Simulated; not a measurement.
# Two runs on AgSnF6

System: AgSnF6 (P-1, 8 atoms in the cell).
Method of run 1: DFT PBE, scalar-relativistic, plane waves, PAW, no spin polarisation.

The structure derives from an entry of the Crystallography Open Database. Text and figures count atoms from 1; the logs count them from 0 in places.

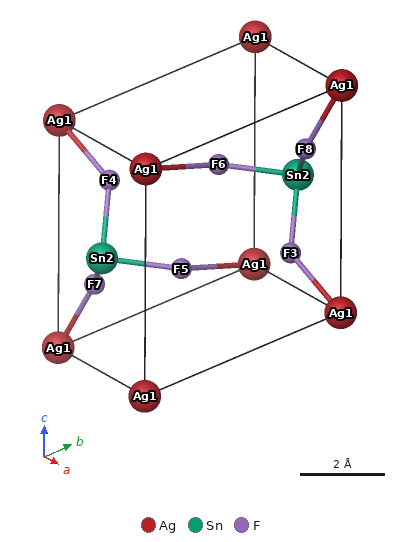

The structure as given in the input (ball-and-stick view of the cell of the calculation, seen slightly off an axis; atoms are numbered from 1 in the order of the input). An atom can appear more than once, as a periodic image.

**Input, run 1**
```yaml
crystal:
  lattice:
    - [5.204, 0.0, 0.0]
    - [2.52905, 4.60412, 0.0]
    - [0.06881, 2.74575, 4.91686]
  atoms:
    - { symbol: Ag, position: [0.0, 0.0, 0.0] }
    - { symbol: Sn, position: [0.5, 0.0, 0.5] }
    - { symbol: F, position: [0.7492, 0.8537, 0.2633] }
    - { symbol: F, position: [0.2508, 0.1463, 0.7367] }
    - { symbol: F, position: [0.4242, 0.4399, 0.2768] }
    - { symbol: F, position: [0.5758, 0.5601, 0.7232] }
    - { symbol: F, position: [0.1356, 0.1243, 0.2624] }
    - { symbol: F, position: [0.8644, 0.8757, 0.7376] }
basis:
  ecutwfc: 420
kpoints:
  mp_grid: { grid: [4, 4, 4] }
hamiltonian:
  xc: pbe
scf:
  occupations: { method: gaussian, width: 0.1 }
  lower_state_search: "off"
output:
  forces: true
  stress: true
  eigenvalues: true
```

Launched with:
```bash
dft run input.yaml --threads 1 --pin off --max-ram 2560MiB --backend cpu --events-out ev --progress --plain --runs-dir out
```

Hardware: 1 thread of AMD EPYC (Zen 5), 16 GiB of memory available, shared host.

**Output, shortened to warnings, some set-up lines, iterations and results (run 1)**
```
Basis set: ecut = 420 eV, 2299 PW (Γ), exchange–correlation on 72×72×80 points (8 copies of the dense FFT grid, shifted against one another)
Symmetry: 2 space group operations
k-points: 36 of 64
Initial density: superposition of atomic densities (neutral atoms: chi_scale 0, normalization atom), corrected by the library's trained network
[...]
SCF iter   1: F=—  HF=-18463.455176 eV  |F-HF|=—  |Δ(HF+E_count)|=         —  Δρ=2.47e-3  dr2=4.09e-3  ethr=1.77e-3  ⟨swp⟩=5.9  Hψ=6650  notcnv=0  defer=23
SCF iter   2: F=—  HF=-18463.460434 eV  |F-HF|=—  |Δ(HF+E_count)|=   5.26e-3  Δρ=1.54e-3  dr2=1.61e-3  ethr=5.45e-6  ⟨swp⟩=2.0  Hψ=3321  notcnv=0  defer=27
SCF iter   3: F=—  HF=-18463.460257 eV  |F-HF|=—  |Δ(HF+E_count)|=   1.76e-4  Δρ=9.91e-4  dr2=1.22e-3  ethr=2.15e-6  ⟨swp⟩=2.0  Hψ=2829  notcnv=0  defer=27
SCF iter   4: F=—  HF=-18463.460202 eV  |F-HF|=—  |Δ(HF+E_count)|=   5.51e-5  Δρ=8.95e-4  dr2=9.76e-4  ethr=1.63e-6  ⟨swp⟩=1.0  Hψ=1556  notcnv=0  defer=27
SCF iter   5: F=—  HF=-18463.460113 eV  |F-HF|=—  |Δ(HF+E_count)|=   8.91e-5  Δρ=7.47e-4  dr2=5.25e-4  ethr=1.30e-6  ⟨swp⟩=1.0  Hψ=1556  notcnv=0  defer=27
SCF iter   6: F=—  HF=-18463.460037 eV  |F-HF|=—  |Δ(HF+E_count)|=   7.64e-5  Δρ=3.33e-4  dr2=1.10e-4  ethr=7.00e-7  ⟨swp⟩=1.3  Hψ=1572  notcnv=0  defer=27
SCF iter   7: F=—  HF=-18463.460034 eV  |F-HF|=—  |Δ(HF+E_count)|=   2.27e-6  Δρ=1.29e-4  dr2=1.47e-5  ethr=1.46e-7  ⟨swp⟩=2.0  Hψ=2881  notcnv=0  defer=27
SCF iter   8: F=—  HF=-18463.460038 eV  |F-HF|=—  |Δ(HF+E_count)|=   3.56e-6  Δρ=7.58e-5  dr2=5.47e-6  ethr=1.96e-8  ⟨swp⟩=2.1  Hψ=2375  notcnv=0  defer=27
SCF iter   9: F=—  HF=-18463.460038 eV  |F-HF|=—  |Δ(HF+E_count)|=   7.83e-9  Δρ=4.95e-5  dr2=2.32e-6  ethr=7.30e-9  ⟨swp⟩=1.0  Hψ=1556  notcnv=0  defer=27
SCF iter  10: F=—  HF=-18463.460038 eV  |F-HF|=—  |Δ(HF+E_count)|=   1.66e-7  Δρ=2.24e-5  dr2=4.62e-7  ethr=3.09e-9  ⟨swp⟩=1.1  Hψ=1643  notcnv=0  defer=27
SCF iter  11: F=-18463.460038 eV  HF=-18463.460038 eV  |F-HF|=2.09e-9  |Δ(HF+E_count)|=   8.44e-9  Δρ=4.03e-6  dr2=1.06e-8  ethr=1.33e-10  ⟨swp⟩=8.8  Hψ=7852  notcnv=0
SCF 1 converged in 11 iterations: F = -18463.460038 eV  dr2 = 1.06e-8
SCF converged after 11 iterations
Free energy (F): -18463.460038 eV
Harris-Foulkes:  -18463.460038 eV  (|F-HF|=2.09e-9)
Internal energy: -18463.423469 eV  (E = F + TS)
E sigma→0 (E₀):  -18463.441753 eV
Entropy (-TS):   -0.036569 eV (-4.571 meV/atom)
Fermi energy:    3.557892 eV
--- Per-component energies (eV) ---
  E_band       = -840.003358
  E_kinetic    = 1950.767198
  E_local      = -8403.922854  (includes V_loc(G=0)·N_el)
  E_nonlocal   = 496.052186
  E_hartree    = 3617.799917
  E_xc         = -1038.031115
  E_vxc        = -934.858199  (∫ρ·V_xc dr)
  E_paw        = -9255.510627  (= ΣΔE_a)
  E_vpaw       = -1183.657657  (= ΣTr[D̂ρ^β])
  E_aug_tail   = 0.012557  (compensation charges beyond the density's cutoff)
  E_ewald      = -5830.590731
  E_smearing   = -0.036569  (= −TS)
  E_closure    = -0.000000  (closes the sum)
  Σ components = -18463.460038   (vs F -18463.460038, Δ=0.00e0)
--- Forces (eV/Å), atoms counted from 1 ---
  atom   1  Ag     0.00000000     0.00000000     0.00000000
  atom   2  Sn     0.00000000     0.00000000     0.00000000
  atom   3  F      0.06237213    -0.53046780    -0.18196408
  atom   4  F     -0.06237213     0.53046780     0.18196408
  atom   5  F      0.34197813     0.48575799    -0.34186203
  atom   6  F     -0.34197813    -0.48575799     0.34186203
  atom   7  F     -0.44271439     0.22594109    -0.23698376
  atom   8  F      0.44271439    -0.22594109     0.23698376
  max |Σ_I F_I| component: 0.00e0 eV/Å
--- Stress (GPa, compression-positive) ---
        7.575463       0.206349      -0.111537
        0.206339       7.370221       0.147686
       -0.111541       0.147678       7.626946
  P = ⅓ Tr σ = 7.5242 GPa (75.242 kbar)
```

For run 2 the input was changed thus:
```diff
-    - { symbol: Ag, position: [0.0, 0.0, 0.0] }
+    - { symbol: Ag, position: [0.0, 0.0, 0.0], spin: 1.0 }
+  populations: true
+magnetization:
+  spin_polarized: true
```

How does run 2 compare with run 1?

With the same functional and potentials, run 2 lies 17.0 meV per atom lower. A gap of 0.41 eV opens on the mesh, where run 1 has none. The largest force goes from 0.685 to 0.646 eV/Å. With spin allowed, the absolute moment of the cell comes to 1.05 μB. Exchange favours parallel spins in the open shell, so the polarised state lies below the unpolarised one. The SCF takes 16 iterations against 11. On the same kind of shared host run 2 took about 3.3 times as long. The two runs start from different initial densities, which also moves the count.

**Output, shortened to warnings, some set-up lines, iterations and results (run 2)**
```
Basis set: ecut = 420 eV, 2299 PW (Γ), exchange–correlation on 72×72×80 points (8 copies of the dense FFT grid, shifted against one another)
Symmetry: 2 space group operations
k-points: 36 of 64
Initial density: superposition of atomic densities (chi_scale 0.1, normalization cell, long waves kept (reshape's long-wave potential 0.10 eV rms))
[...]
SCF iter   1: F=—  HF=-18470.162576 eV  |F-HF|=—  |Δ(HF+E_count)|=         —  Δρ=9.39e-2 (↑5.38e-2 ↓9.39e-2)  dr2=2.46e1  dr2_m=7.70e-1  M=0.182 μB ∫|m|=0.193 μB  β_m=0.30  …
SCF iter   2: F=—  HF=-18465.432027 eV  |F-HF|=—  |Δ(HF+E_count)|=    4.73e0  Δρ=5.19e-2 (↑2.71e-2 ↓5.19e-2)  dr2=7.33e0  dr2_m=2.89e-1  M=0.557 μB ∫|m|=0.565 μB  β_m=0.30  …
SCF iter   3: F=—  HF=-18463.831788 eV  |F-HF|=—  |Δ(HF+E_count)|=    1.60e0  Δρ=2.75e-2 (↑2.39e-2 ↓2.75e-2)  dr2=1.59e0  dr2_m=1.40e-1  M=0.892 μB ∫|m|=0.901 μB  β_m=1.00  …
SCF iter   4: F=—  HF=-18463.565142 eV  |F-HF|=—  |Δ(HF+E_count)|=   2.67e-1  Δρ=1.32e-2 (↑1.08e-2 ↓1.32e-2)  dr2=2.95e-1  dr2_m=1.44e-2  M=0.993 μB ∫|m|=1.031 μB  β_m=1.00  …
SCF iter   5: F=—  HF=-18463.563625 eV  |F-HF|=—  |Δ(HF+E_count)|=   1.52e-3  Δρ=5.78e-3 (↑4.86e-3 ↓5.78e-3)  dr2=7.74e-2  dr2_m=4.81e-4  M=0.999 μB ∫|m|=1.047 μB  β_m=0.30  …
[... 7 lines ...]
SCF iter  13: F=—  HF=-18463.596133 eV  |F-HF|=—  |Δ(HF+E_count)|=   4.84e-7  Δρ=1.53e-5 (↑1.53e-5 ↓1.44e-5)  dr2=2.94e-7  dr2_m=1.43e-7  M=1.000 μB ∫|m|=1.056 μB  β_m=0.55  …
SCF iter  14: F=-18463.596133 eV  HF=-18463.596133 eV  |F-HF|=2.01e-8  |Δ(HF+E_count)|=   1.38e-9  Δρ=5.85e-6 (↑5.85e-6 ↓3.76e-6)  dr2=2.84e-8  dr2_m=1.66e-8  M=1.000 μB …
SCF iter  15: F=-18463.596133 eV  HF=-18463.596133 eV  |F-HF|=1.14e-8  |Δ(HF+E_count)|=   1.75e-9  Δρ=3.55e-6 (↑1.49e-6 ↓3.55e-6)  dr2=1.35e-8  dr2_m=3.47e-9  M=1.000 μB …
SCF iter  16: F=-18463.596133 eV  HF=-18463.596133 eV  |F-HF|=4.80e-10  |Δ(HF+E_count)|=   2.22e-9  Δρ=8.77e-7 (↑6.75e-7 ↓8.77e-7)  dr2=7.10e-10  dr2_m=3.88e-10  M=1.000 μB …
SCF 1 converged in 16 iterations: F = -18463.596133 eV  dr2 = 7.10e-10
SCF converged after 16 iterations
Magnetization: 1.0000 μB (38.0000 up, 37.0000 down)
Absolute magnetization: 1.0502 μB (∫|ρ↑−ρ↓|, with the PAW one-centre terms)
Spin contamination: 0.0007 ħ² per cell (⟨S²⟩ above its minimum at these occupations)
Per-site moments (μB) at R_I (Å): [(0.581854817869922, 0.8665892841727046), (0.004523479037639875, 0.7927449799484785), (0.08455310018214852, 0.8182939621091991), (0.08455310018214848, 0.8182939621091991), (0.013644559447920564, 0.7927449799484785), (0.01364455944792052, 0.7927449799484785), …
Free energy (F): -18463.596133 eV
Harris-Foulkes:  -18463.596133 eV  (|F-HF|=4.80e-10)
Internal energy: -18463.596099 eV  (E = F + TS)
E sigma→0 (E₀):  -18463.596116 eV
Entropy (-TS):   -0.000034 eV (-0.004 meV/atom)
Fermi energy:    3.602764 eV
--- Per-component energies (eV) ---
  E_band       = -841.333983
  E_kinetic    = 1950.540770
  E_local      = -8402.557351  (includes V_loc(G=0)·N_el)
  E_nonlocal   = 496.099301
  E_hartree    = 3616.591287
  E_xc         = -1038.020809
  E_vxc        = -934.844244  (∫ρ·V_xc dr)
  E_paw        = -9255.671129  (= ΣΔE_a)
  E_vpaw       = -1183.768930  (= ΣTr[D̂ρ^β])
  E_aug_tail   = 0.012564  (compensation charges beyond the density's cutoff)
  E_ewald      = -5830.590731
  E_smearing   = -0.000034  (= −TS)
  E_closure    = 0.000000  (closes the sum)
  Σ components = -18463.596133   (vs F -18463.596133, Δ=0.00e0)
--- Forces (eV/Å), atoms counted from 1 ---
  atom   1  Ag     0.00000000     0.00000000     0.00000000
  atom   2  Sn     0.00000000     0.00000000     0.00000000
  atom   3  F      0.03728604    -0.56162321    -0.20319049
  atom   4  F     -0.03728604     0.56162321     0.20319049
  atom   5  F      0.33211736     0.45505566    -0.31616701
  atom   6  F     -0.33211736    -0.45505566     0.31616701
  atom   7  F     -0.45857568     0.23404507    -0.24791733
  atom   8  F      0.45857568    -0.23404507     0.24791733
  max |Σ_I F_I| component: 0.00e0 eV/Å
--- Stress (GPa, compression-positive) ---
        7.477070       0.173119       0.028888
        0.173120       7.411693       0.124835
        0.028889       0.124835       7.490079
  P = ⅓ Tr σ = 7.4596 GPa (74.596 kbar)
--- Löwdin populations: 8 sites ---
  site symbol       q [e]    m [muB]
     0     Ag     17.6878     0.5975
     1     Sn     11.9224     0.0036
     2      F      7.5055     0.0927
     3      F      7.5055     0.0927
     4      F      7.5363     0.0146
     5      F      7.5363     0.0146
     6      F      7.5084     0.0890
     7      F      7.5084     0.0890
  spilling = 0.003860 (of n_electrons = 75.000000)
```

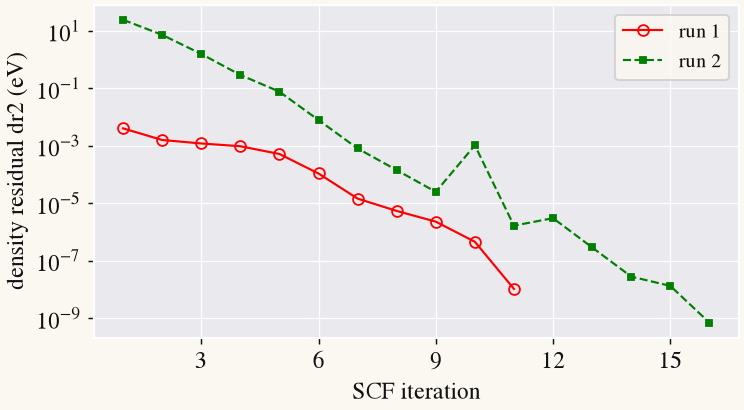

Convergence of the two runs: density residual dr2 against the SCF iteration. Run 1 takes 11 iterations in all, and run 2 takes 16.

**The two runs side by side**

| quantity | run 1 | run 2 |
| --- | --- | --- |
| outcome | converged | converged |
| free energy per atom (eV) | −2307.9325 | −2307.9495 |
| energy per atom, smearing taken to zero (eV) | −2307.9302 | −2307.9495 |
| gap on the mesh (eV) | 0.00 | 0.41 |
| pressure (GPa) | 7.52 | 7.46 |
| largest force (eV/Å) | 0.685 | 0.646 |
| SCF iterations | 11 | 16 |
| irreducible k-points | 36 | 36 |
| plane waves at Γ | 2299 | 2299 |
| net moment of the cell (μB) | – | 1.00 |
| absolute moment of the cell (μB) | – | 1.05 |
| wall time (shared host) | 3.5 s | 12 s |

For both runs: The cell is under a pressure of 7.5 GPa at this level, so it is not at its equilibrium volume. For run 1: The cell holds an odd number of electrons but the run has no spin polarisation, so a band is left half filled.
